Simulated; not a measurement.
**Charge state +2 of Cu_i (void) in AlN (F-43m)**

Aim: the structure, spin and electronic states of Cu_i (void) in AlN (F-43m) with charge +2. The model is a cell of 54 host atoms with 1 Cu put in.

Program: an electronic-structure code. Level of theory: plane-wave PAW DFT, r2SCAN; relaxation and single points of a defect supercell at fixed charge in a uniform background. Results are calculated unless marked as measured.

## 1. The starting structure

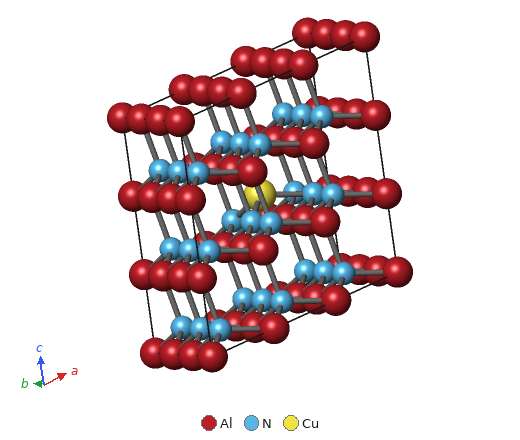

The starting structure, seen slightly off an axis (aluminium red, nitrogen blue, copper yellow). Bonds to atoms that aren't drawn are left out. Some periodic images of atoms are drawn too.

The cell holds 55 atoms: 27 Al, 27 N and 1 Cu. Cell: a = 9.269 Å, b = 9.269 Å, c = 9.269 Å, α = 60.0°, β = 60.0°, γ = 60.0°. It derives from AlN (space group F-43m). Nearest the centre at fractional (0.167, 0.833, 0.833): Cu55 at 0.00 Å, N18 at 1.89 Å, N36 at 1.89 Å, N14 at 1.89 Å, N6 at 1.89 Å, Al35 at 2.18 Å, Al31 at 2.18 Å, Al23 at 2.18 Å. The cell carries charge +2.

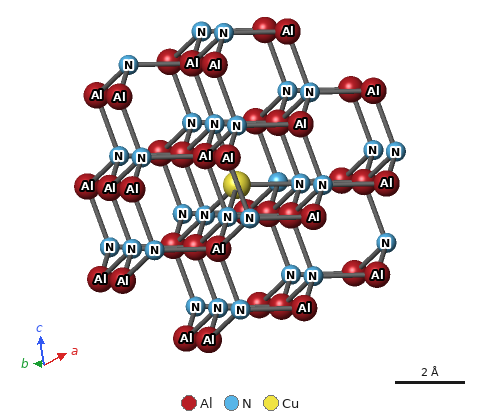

The atoms within 5 Å of the centre.

Coordinates:

```xyz
55
Lattice="0.0000 6.5542 6.5542 6.5542 0.0000 6.5542 6.5542 6.5542 0.0000" Properties=species:S:1:pos:R:3 pbc="T T T"
Al    0.0000    0.0000    0.0000
N     1.0924    1.0924    1.0924
Al    2.1847    2.1847    0.0000
N     3.2771    3.2771    1.0924
Al    4.3695    4.3695    0.0000
N     5.4618    5.4618    1.0924
Al    2.1847    0.0000    2.1847
N     3.2771    1.0924    3.2771
Al    4.3695    2.1847    2.1847
N     5.4618    3.2771    3.2771
Al    6.5542    4.3695    2.1847
N     7.6466    5.4618    3.2771
Al    4.3695    0.0000    4.3695
N     5.4618    1.0924    5.4618
Al    6.5542    2.1847    4.3695
N     7.6466    3.2771    5.4618
Al    8.7389    4.3695    4.3695
N     9.8313    5.4618    5.4618
Al    0.0000    2.1847    2.1847
N     1.0924    3.2771    3.2771
Al    2.1847    4.3695    2.1847
N     3.2771    5.4618    3.2771
Al    4.3695    6.5542    2.1847
N     5.4618    7.6466    3.2771
Al    2.1847    2.1847    4.3695
N     3.2771    3.2771    5.4618
Al    4.3695    4.3695    4.3695
N     5.4618    5.4618    5.4618
Al    6.5542    6.5542    4.3695
N     7.6466    7.6466    5.4618
Al    4.3695    2.1847    6.5542
N     5.4618    3.2771    7.6466
Al    6.5542    4.3695    6.5542
N     7.6466    5.4618    7.6466
Al    8.7389    6.5542    6.5542
N     9.8313    7.6466    7.6466
Al    0.0000    4.3695    4.3695
N     1.0924    5.4618    5.4618
Al    2.1847    6.5542    4.3695
N     3.2771    7.6466    5.4618
Al    4.3695    8.7389    4.3695
N     5.4618    9.8313    5.4618
Al    2.1847    4.3695    6.5542
N     3.2771    5.4618    7.6466
Al    4.3695    6.5542    6.5542
N     5.4618    7.6466    7.6466
Al    6.5542    8.7389    6.5542
N     7.6466    9.8313    7.6466
Al    4.3695    4.3695    8.7389
N     5.4618    5.4618    9.8313
Al    6.5542    6.5542    8.7389
N     7.6466    7.6466    9.8313
Al    8.7389    8.7389    8.7389
N     9.8313    9.8313    9.8313
Cu   10.9236    6.5542    6.5542
```

Known beforehand: the electronic dielectric constant, 4.64, and the static one, 8.51, computed on the host (DFPT, PBEsol, on the r2SCAN cell), and a cell off the functional's own equilibrium shifts the ionic part.

The cell's shortest repeat is 9.3 Å.

Spin is on, and the cell's moment is fixed at 1 μB.

## 2. Relaxing the atoms, r2SCAN

Each atom starts 0.05 Å or so off its site in a random direction: a symmetric start keeps its symmetry, and would miss off-centre moves and Jahn–Teller distortions. Forces are taken at one point at (¼, ¼, ¼). The cell holds 2 electrons fewer than the neutral one, with a uniform background that keeps it neutral on the whole. The electron count is odd, so at least one spin is unpaired; this run locks the moment at 1 μB.

The input, qp2_M1.relax/input.yaml:

```yaml
crystal:
  lattice:
    - [0.0, 2.18472995, 2.18472995]
    - [2.18472995, 0.0, 2.18472995]
    - [2.18472995, 2.18472995, 0.0]
  atoms:
    - { symbol: Al, position: [0.0, 0.0, 0.0] }
    - { symbol: "N", position: [0.25, 0.25, 0.25] }
  supercell: [3, 3, 3]
  defects:
    - { interstitial: { symbol: Cu, position: [0.166667, 0.833333, 0.833333] } }
total_charge: 2
basis:
  ecutwfc: 500
  xc_grid: 2
hamiltonian:
  xc: r2scan
  pseudopotentials: { kind: paw, paw: { folder: soft_1 } }
kpoints:
  mp_grid: { grid: [1, 1, 1], shift: [0.25, 0.25, 0.25] }
magnetization:
  spin_polarized: true
  initial_magnetization: 1
  spin_locking: { lock_magnetization: hard }
scf:
  occupations: { method: fixed }
  max_iter: 80
output:
  forces: true
  charged_corrections: { epsilon: 4.64, static_epsilon: 8.51 }
relax:
  f_tol: 0.02
  max_steps: 80
  random_displacement: { amplitude: 0.05, seed: 8093 }
checkpoint:
  write: "../qp2_M1.relax.run"
  compress: false
  write_wavefunctions: true
  write_every: 100000
```

The run is started by

```console
> dft run input.yaml --threads 4 --pin off --max-ram 7536MiB --backend cpu --events-out ev --progress --plain --runs-dir out
```

Numbers of over 12 decimals in the logs are rounded to 6 here.

The log of the run:

```text
[... repeated set-up lines and file paths are left out, and long positions are rounded to six places ...]
Warning: This run holds its total moment fixed (magnetization.spin_locking.lock_magnetization: hard) and mixes its density by anderson or broyden (scf.mixing.algorithm, typed or taken by auto). [...]
Engine: dft, aarch64-unknown-linux-gnu
Pseudopotentials: kind: paw
Pseudopotential: Al, paw, valence charge 3, recommended cutoff 500 eV (meta_gga), soft_1/Al.paw
Pseudopotential: N, paw, valence charge 5, recommended cutoff 500 eV (meta_gga), soft_1/N.paw
Pseudopotential: Cu, paw, valence charge 19, recommended cutoff 500 eV (meta_gga), soft_1/Cu.paw
Functional definition: r2SCAN
  parameter k0 = 0.174
  parameter k1 = 0.065
  parameter a1 = 4.9479
  exchange = r2scan_x(k0 = k0, k1 = k1, a1 = a1)
  correlation = r2scan_c
Crystal: 55 atoms, lattice volume = 563.102 Å³
Basis set: ecut = 500 eV, 14331 PW (Γ), exchange–correlation on 144×144×144 points (8 copies of the dense FFT grid, shifted against one another)
Bands: 172, of which v1, the nominal top of the filled ones, is band 117 counted from 1 (116 counted from 0)
Symmetry: 1 space group operations
k-points: 1
Non-local potential: Al, projectors of the file, l = 0: 2, l = 1: 2, l = 2: 1
Non-local potential: N, projectors of the file, l = 0: 2, l = 1: 2, l = 2: 1
Non-local potential: Cu, projectors of the file, l = 0: 3, l = 1: 2, l = 2: 3, l = 3: 1
PAW form: soft (Blöchl's): semilocal exchange-correlation on the pseudo side does not see the compensation charge
PAW frozen core: Al, regenerated for the run's functional (the file was generated under x = pbe(κ = 0.804, μ = 0.219515), c = pbe(β = 0.066725))
PAW frozen core: N, regenerated for the run's functional (the file was generated under x = pbe(κ = 0.804, μ = 0.219515), c = pbe(β = 0.066725))
PAW frozen core: Cu, regenerated for the run's functional (the file was generated under x = pbe(κ = 0.804, μ = 0.219515), c = pbe(β = 0.066725))
PAW one-centre angular grid: Al, 302 points (default); XC on 160 Gauss nodes
PAW one-centre angular grid: N, 302 points (default); XC on 160 Gauss nodes
PAW one-centre angular grid: Cu, 590 points (default); XC on 160 Gauss nodes
Initial density: superposition of atomic densities (chi_scale 0.1, normalization cell, long waves kept (reshape's long-wave potential 0.36 eV rms))
Starting moments: Σ|m| = 1 μB on 55 of 55 sites
Initial wavefunctions: pseudopotential atomic-orbital guess
Functional: x = r2scan, c = r2scan; τ floored in thin density (d = 2e-4 eV/Å³)
SCF iter   1: F=—  HF=-31741.457385 eV  |F-HF|=—  |Δ(HF+E_count)|=         —  Δρ=7.66e-2 (↑7.66e-2 ↓7.55e-2)  dr2=1.52e2  dr2_τ=3.70e0  dr2_m=6.78e-2  M=1.000 μB ∫|m|=1.006 μB  β_m=1.20  ethr=3.10e-3  ⟨swp⟩=5.0  Hψ=1176  notcnv=0  defer=102
preconditioner: auto → Resta (q_TF=auto, 2.355 Å⁻¹)  ε∞=3.3  [insulator: Δε(μ)=0.030 eV  Ē_g=15.398 eV  n_scr=136 (ndim 8)  ℏωp=23.5 eV  f_vac=0.000  ε∞_Penn≈3.3]
spin=Collinear: Resta preconditioning applied to the charge; magnetization (m = ρ↑ − ρ↓) channel mixes plain (no charge-response kernel on spin).
SCF iter   2: F=—  HF=-31710.163018 eV  |F-HF|=—  |Δ(HF+E_count)|=    3.13e1  Δρ=3.76e-2 (↑3.76e-2 ↓3.73e-2)  dr2=4.14e1  dr2_τ=2.97e-1  dr2_m=1.94e-3  M=1.000 μB ∫|m|=1.151 μB  β_m=1.20  ethr=3.10e-3  ⟨swp⟩=3.0  Hψ=610  notcnv=0  defer=106  κ⁻¹=1.0e0(r=1)
SCF iter   3: F=—  HF=-31704.473049 eV  |F-HF|=—  |Δ(HF+E_count)|=    5.69e0  Δρ=1.87e-2 (↑1.83e-2 ↓1.87e-2)  dr2=5.45e0  dr2_τ=5.55e-2  dr2_m=2.10e-2  M=1.000 μB ∫|m|=1.212 μB  β_m=1.20  ethr=3.10e-3  ⟨swp⟩=3.5  Hψ=487  notcnv=0  defer=105  κ⁻¹=5.8e-2(r=2)
SCF iter   4: F=—  HF=-31705.005860 eV  |F-HF|=—  |Δ(HF+E_count)|=   5.33e-1  Δρ=1.23e-2 (↑1.23e-2 ↓1.23e-2)  dr2=1.79e0  dr2_τ=2.63e-2  dr2_m=7.21e-3  M=1.000 μB ∫|m|=1.175 μB  β_m=1.20  ethr=2.34e-3  ⟨swp⟩=2.0  Hψ=537  notcnv=0  defer=103  κ⁻¹=1.2e-2(r=3)
SCF iter   5: F=—  HF=-31705.369631 eV  |F-HF|=—  |Δ(HF+E_count)|=   3.64e-1  Δρ=7.37e-3 (↑5.83e-3 ↓7.37e-3)  dr2=6.77e-1  dr2_τ=7.07e-3  dr2_m=1.79e-2  M=1.000 μB ∫|m|=1.192 μB  β_m=1.20  ethr=7.68e-4  ⟨swp⟩=3.0  Hψ=423  notcnv=0  defer=106  κ⁻¹=4.3e-3(r=4)
SCF iter   6: F=—  HF=-31705.377704 eV  |F-HF|=—  |Δ(HF+E_count)|=   8.07e-3  Δρ=4.26e-3 (↑3.98e-3 ↓4.26e-3)  dr2=2.64e-1  dr2_τ=2.58e-3  dr2_m=1.50e-3  M=1.000 μB ∫|m|=1.171 μB  β_m=1.20  ethr=2.91e-4  ⟨swp⟩=2.0  Hψ=364  notcnv=0  defer=107  κ⁻¹=1.5e-3(r=5)
SCF iter   7: F=—  HF=-31705.414041 eV  |F-HF|=—  |Δ(HF+E_count)|=   3.63e-2  Δρ=3.17e-3 (↑1.80e-3 ↓3.17e-3)  dr2=1.20e-1  dr2_τ=1.11e-3  dr2_m=6.15e-3  M=1.000 μB ∫|m|=1.178 μB  β_m=1.20  ethr=1.13e-4  ⟨swp⟩=3.0  Hψ=421  notcnv=0  defer=107  κ⁻¹=2.5e-4(r=6)
SCF iter   8: F=—  HF=-31705.409443 eV  |F-HF|=—  |Δ(HF+E_count)|=   4.60e-3  Δρ=1.79e-3 (↑1.56e-3 ↓1.79e-3)  dr2=5.02e-2  dr2_τ=3.06e-4  dr2_m=3.99e-4  M=1.000 μB ∫|m|=1.171 μB  β_m=1.20  ethr=5.15e-5  ⟨swp⟩=2.0  Hψ=245  notcnv=0  defer=107  κ⁻¹=6.0e-5(r=7)
SCF iter   9: F=—  HF=-31705.403168 eV  |F-HF|=—  |Δ(HF+E_count)|=   6.28e-3  Δρ=9.47e-4 (↑6.13e-4 ↓9.47e-4)  dr2=1.00e-2  dr2_τ=1.20e-4  dr2_m=4.91e-4  M=1.000 μB ∫|m|=1.172 μB  β_m=1.20  ethr=2.15e-5  ⟨swp⟩=3.0  Hψ=379  notcnv=0  defer=107  κ⁻¹=1.4e-5(r=8)
SCF iter  10: F=—  HF=-31705.402184 eV  |F-HF|=—  |Δ(HF+E_count)|=   9.83e-4  Δρ=3.50e-4 (↑3.36e-4 ↓3.50e-4)  dr2=1.43e-3  dr2_τ=2.25e-5  dr2_m=4.41e-5  M=1.000 μB ∫|m|=1.171 μB  β_m=1.20  ethr=4.29e-6  ⟨swp⟩=2.5  Hψ=418  notcnv=0  defer=107  κ⁻¹=3.2e-5(r=8)
SCF iter  11: F=—  HF=-31705.402615 eV  |F-HF|=—  |Δ(HF+E_count)|=   4.30e-4  Δρ=2.50e-4 (↑2.36e-4 ↓2.50e-4)  dr2=7.52e-4  dr2_τ=4.75e-6  dr2_m=1.53e-5  M=1.000 μB ∫|m|=1.172 μB  β_m=1.20  ethr=6.15e-7  ⟨swp⟩=2.0  Hψ=550  notcnv=0  defer=107  κ⁻¹=6.1e-5(r=8)
SCF iter  12: F=—  HF=-31705.402910 eV  |F-HF|=—  |Δ(HF+E_count)|=   2.95e-4  Δρ=2.19e-4 (↑1.54e-4 ↓2.19e-4)  dr2=4.44e-4  dr2_τ=2.22e-6  dr2_m=1.16e-5  M=1.000 μB ∫|m|=1.172 μB  β_m=1.20  ethr=3.23e-7  ⟨swp⟩=2.5  Hψ=355  notcnv=0  defer=107  κ⁻¹=5.9e-5(r=8)
SCF iter  13: F=—  HF=-31705.403084 eV  |F-HF|=—  |Δ(HF+E_count)|=   1.74e-4  Δρ=1.15e-4 (↑9.85e-5 ↓1.15e-4)  dr2=1.41e-4  dr2_τ=6.82e-7  dr2_m=1.63e-6  M=1.000 μB ∫|m|=1.172 μB  β_m=1.20  ethr=1.91e-7  ⟨swp⟩=2.5  Hψ=445  notcnv=0  defer=107  κ⁻¹=3.2e-5(r=8)
SCF iter  14: F=—  HF=-31705.403098 eV  |F-HF|=—  |Δ(HF+E_count)|=   1.37e-5  Δρ=5.58e-5 (↑4.54e-5 ↓5.58e-5)  dr2=3.77e-5  dr2_τ=4.34e-7  dr2_m=1.65e-6  M=1.000 μB ∫|m|=1.172 μB  β_m=1.20  ethr=6.04e-8  ⟨swp⟩=2.0  Hψ=286  notcnv=0  defer=107  κ⁻¹=2.4e-5(r=8)
[...]
SCF iter   4: F=—  HF=-31709.106303 eV  |F-HF|=—  |Δ(HF+E_count)|=   4.96e-6  Δρ=2.56e-5 (↑2.22e-5 ↓2.56e-5)  dr2=5.55e-6  dr2_τ=3.76e-8  dr2_m=2.39e-7  M=1.000 μB ∫|m|=1.178 μB  β_m=1.20  ethr=1.43e-8  ⟨swp⟩=2.0  Hψ=475  notcnv=0  defer=102  κ⁻¹=1.4e-2(r=3)
SCF iter   5: F=—  HF=-31709.106306 eV  |F-HF|=—  |Δ(HF+E_count)|=   3.04e-6  Δρ=1.31e-5 (↑1.19e-5 ↓1.31e-5)  dr2=1.41e-6  dr2_τ=9.73e-9  dr2_m=2.94e-8  M=1.000 μB ∫|m|=1.178 μB  β_m=1.20  ethr=2.38e-9  ⟨swp⟩=2.0  Hψ=475  notcnv=0  defer=102  κ⁻¹=2.6e-3(r=4)
SCF iter   6: F=—  HF=-31709.106307 eV  |F-HF|=—  |Δ(HF+E_count)|=   1.10e-6  Δρ=9.07e-6 (↑6.36e-6 ↓9.07e-6)  dr2=5.52e-7  dr2_τ=2.74e-9  dr2_m=2.49e-8  M=1.000 μB ∫|m|=1.178 μB  β_m=1.20  ethr=6.07e-10  ⟨swp⟩=2.0  Hψ=475  notcnv=0  defer=102  κ⁻¹=1.0e-3(r=5)
SCF iter   7: F=—  HF=-31709.106307 eV  |F-HF|=—  |Δ(HF+E_count)|=   4.07e-7  Δρ=6.18e-6 (↑3.74e-6 ↓6.18e-6)  dr2=2.48e-7  dr2_τ=1.32e-9  dr2_m=1.25e-8  M=1.000 μB ∫|m|=1.178 μB  β_m=1.20  ethr=2.37e-10  ⟨swp⟩=2.0  Hψ=475  notcnv=0  defer=102  κ⁻¹=1.5e-4(r=6)
SCF iter   8: F=—  HF=-31709.106308 eV  |F-HF|=—  |Δ(HF+E_count)|=   2.42e-7  Δρ=3.91e-6 (↑2.02e-6 ↓3.91e-6)  dr2=8.73e-8  dr2_τ=5.94e-10  dr2_m=6.07e-9  M=1.000 μB ∫|m|=1.178 μB  β_m=1.20  ethr=4.29e-11  ⟨swp⟩=2.0  Hψ=908  notcnv=0  κ⁻¹=3.4e-5(r=7)
SCF iter   9: F=—  HF=-31709.106308 eV  |F-HF|=—  |Δ(HF+E_count)|=   6.91e-8  Δρ=2.58e-6 (↑1.64e-6 ↓2.58e-6)  dr2=4.20e-8  dr2_τ=2.00e-10  dr2_m=1.84e-9  M=1.000 μB ∫|m|=1.178 μB  β_m=1.20  ethr=3.75e-11  ⟨swp⟩=3.0  Hψ=818  notcnv=0  κ⁻¹=9.5e-6(r=8)
SCF iter  10: F=-31709.106308 eV  HF=-31709.106308 eV  |F-HF|=9.77e-9  |Δ(HF+E_count)|=   4.92e-8  Δρ=1.20e-6 (↑1.11e-6 ↓1.20e-6)  dr2=1.27e-8  dr2_τ=7.92e-11  dr2_m=6.17e-11  M=1.000 μB ∫|m|=1.178 μB  ethr=1.80e-11  ⟨swp⟩=3.0  Hψ=818  notcnv=0
SCF 8 converged in 10 iterations: F = -31709.106308 eV  dr2 = 1.27e-8
relax step   8: F+E_penalty+E_count = -31709.10630786 eV  Δ(F+E_penalty+E_count) = -9.710e-5 eV  max|allowed force component| = 9.747e-3 eV/Å  Δτ_max = 0.0035 Å  (10 SCF iters, accepted)
NSCF: frozen V_eff on 1 k-points
the band table was solved once a step of the walk had ended and its energy, with any forces and stress, was formed, with the checks that follow a solve (1998 applications of the Hamiltonian). They found nothing against the state; [...]
iter 1 solved again at ethr=5.45e-12 eV; its pass at ethr=3.10e-3 eV (dr2=1.27e-8 eV) is discarded
SCF iter   1: F=—  HF=-31709.106308 eV  |F-HF|=—  |Δ(HF+E_count)|=         —  Δρ=1.20e-6 (↑1.11e-6 ↓1.20e-6)  dr2=1.27e-8  dr2_τ=7.91e-11  dr2_m=6.16e-11  M=1.000 μB ∫|m|=1.178 μB  β_m=1.20  ethr=5.45e-12  ⟨swp⟩=1.0  Hψ=956  notcnv=0
SCF iter   2: F=-31709.106308 eV  HF=-31709.106308 eV  |F-HF|=5.81e-9  |Δ(HF+E_count)|=   5.56e-9  Δρ=9.71e-7 (↑8.31e-7 ↓9.71e-7)  dr2=7.97e-9  dr2_τ=3.92e-11  dr2_m=4.09e-11  M=1.000 μB ∫|m|=1.178 μB  ethr=5.45e-12  ⟨swp⟩=2.0  Hψ=585  notcnv=0
SCF 9 converged in 2 iterations: F = -31709.106308 eV  dr2 = 7.97e-9
NSCF: frozen V_eff on 1 k-points
the band table was solved once a step of the walk had ended and its energy, with any forces and stress, was formed, with the checks that follow a solve (1333 applications of the Hamiltonian). They found nothing against the state; [...]
SCF converged after 2 iterations
Stability not checked: this state was not tested for a lower state beside it, because the mixer in use, unlike msr1, does not test its closes by its own steps (another_mixer; see scf.mixing.algorithm and scf.lower_state_search)
Magnetization: 1.0000 μB (117.0000 up, 116.0000 down)
Absolute magnetization: 1.1799 μB (∫|ρ↑−ρ↓|, with the PAW one-centre terms)
Spin contamination: 0.0034 ħ² per cell (⟨S²⟩ above its minimum at these occupations)
Per-site moments (μB) at R_I (Å): [(-0.000438634, 0.755669), (0.000413519, 0.755669), (-2.8370079107005117e-5, 0.776664), [... 52 left out ...]
Free energy (F): -31709.106308 eV
Harris-Foulkes:  -31709.106308 eV  (|F-HF|=5.81e-9)
Internal energy: -31709.106308 eV  (E = F + TS)
E sigma→0 (E₀):  -31709.106308 eV
Fermi energy:    7.373742 (↑ 7.266765, ↓ 7.373742) eV
--- Per-component energies (eV) ---
  E_band       = -187.933663
  E_kinetic    = 4511.730331
  E_local      = -13557.623704  (includes V_loc(G=0)·N_el)
  E_nonlocal   = 2071.188353
  E_hartree    = 5654.683655
  E_xc         = -2647.799184
  E_vxc        = -3253.297876  (∫ρ·V_xc dr)
  E_paw        = -18162.825944  (= ΣΔE_a)
  E_vpaw       = -1443.915471  (= ΣTr[D̂ρ^β])
  E_aug_tail   = 0.000161  (compensation charges beyond the density's cutoff)
  E_vtau       = 174.617097  (kinetic-family band-sum trace: ∫τ·v_τ [+ j·A + Jᵃ·Aᵃ] dr)
  E_ewald      = -9575.737702
  E_core_change = -2.722275  (= ΣΔE_core)
  E_smearing   = -0.000000  (= −TS)
  E_closure    = -0.000000  (closes the sum)
  E_deformation_potential = 35.330336  (in the stress; not in F)
  Σ components = -31709.106308   (vs F -31709.106308, Δ=0.00e0)
--- Forces (eV/Å), atoms counted from 1 ---
  atom   1  Al     0.00159827     0.00081539    -0.00195647
  atom   2  N      0.00017002    -0.00053891     0.00118284
  [... 2 atoms left out ...]
  atom   5  Al    -0.00099979     0.00020815    -0.00272769
  atom   6  N      0.00110825    -0.00706706    -0.00603322
  [... 6 atoms left out ...]
  atom  13  Al    -0.00034441    -0.00140078    -0.00121951
  atom  14  N      0.00260735    -0.00441212    -0.00199387
  [... 3 atoms left out ...]
  atom  18  N     -0.00582398     0.00218516     0.00567302
  [... 4 atoms left out ...]
  atom  23  Al    -0.00704522     0.00423578     0.00100013
  [... 7 atoms left out ...]
  atom  31  Al    -0.00527950     0.00252758     0.00292841
  [... 3 atoms left out ...]
  atom  35  Al     0.00512443    -0.00515975    -0.00543968
  atom  36  N     -0.00252936     0.00278011     0.00286677
  [... 18 atoms left out ...]
  atom  55  Cu     0.00963530     0.00087232     0.00421378
  max |Σ_I F_I| component: 4.57e-3 eV/Å
--- Charged-cell corrections in eV (Makov–Payne, q = +2.000 e, ε = 8.510) ---
  F (periodic)     = -31709.106308  (uncorrected; the corrections below are reported, never added to it)
  E_corr1          = +1.183667  (monopole, q²α_M/2εL)
  F Makov-Payne    = -31707.922641  (F + E_corr1; no measured alignment; for a localised charge, not one spread in a band: unchecked)
  no potential alignment in this run, which stands beside a crystal: run the host's input off dft write-host-input, and read the two finished runs by dft place-levels (neither reads a slab, a wire or a sheet, whose cell leaves a vacuum)
--- Band table (eV) ---
  k-point 0 ↑: bands = ["-109.5587", "-65.7752", "-65.3955", "-65.0187", [... 164 left out ...] "18.3267", "18.9113", "19.1098", "19.1159"]
  k-point 0 ↓: bands = ["-109.0290", "-64.9783", "-64.8847", "-64.7886", [... 164 left out ...] "18.3556", "18.9183", "19.1223", "19.1245"]
--- Relaxed structure (8 steps of the walk, 8 accepted, 0 SCFs on fresh bases) ---
  F+E_penalty+E_count = -31709.10630786 eV   max|allowed force component| = 9.747e-3 eV/Å
  atoms:
    - { symbol: Al, position: [-0.011484, 0.012168, 0.011413] }
    - { symbol: N, position: [0.083823, 0.085255, 0.084567] }
    [... 2 atoms left out ...]
    - { symbol: Al, position: [-0.012251, 0.011875, 0.654162] }
    - { symbol: N, position: [0.079844, 0.088594, 0.747842] }
    [... 6 atoms left out ...]
    - { symbol: Al, position: [-0.012290, 0.654875, 0.011164] }
    - { symbol: N, position: [0.079732, 0.748439, 0.087908] }
    [... 3 atoms left out ...]
    - { symbol: N, position: [0.077753, 0.750606, 0.750122] }
    [... 4 atoms left out ...]
    - { symbol: Al, position: [0.346278, 0.013371, 0.653726] }
    [... 7 atoms left out ...]
    - { symbol: Al, position: [0.346226, 0.654554, 0.012525] }
    [... 3 atoms left out ...]
    - { symbol: Al, position: [0.343797, 0.655670, 0.654894] }
    - { symbol: N, position: [0.419875, 0.750201, 0.749471] }
    [... 18 atoms left out ...]
    - { symbol: Cu, position: [0.169330, 0.833857, 0.832976] }
```

Elapsed: 3.4 min, on 4 threads of Arm Neoverse V1, shared host; peak memory 1.9 GiB.

[end of part 1 of 2]

[Logs are printed without paths, hosts, clocks, repeated set-up lines and the standing remarks that a program may print on its own settings, such as how far it seeks lower states.]

[Hosts, paths, dates, database ids (printed as entryN), source tags and the programs' standing remarks are cut or masked in the printed files.]

[A defect's name tells the site on which it was built; relaxed atoms can leave that site.]

[For some hosts the program warned that the k-mesh of the response run may be too coarse for force constants and the static dielectric constant; such warnings are not shown here.]
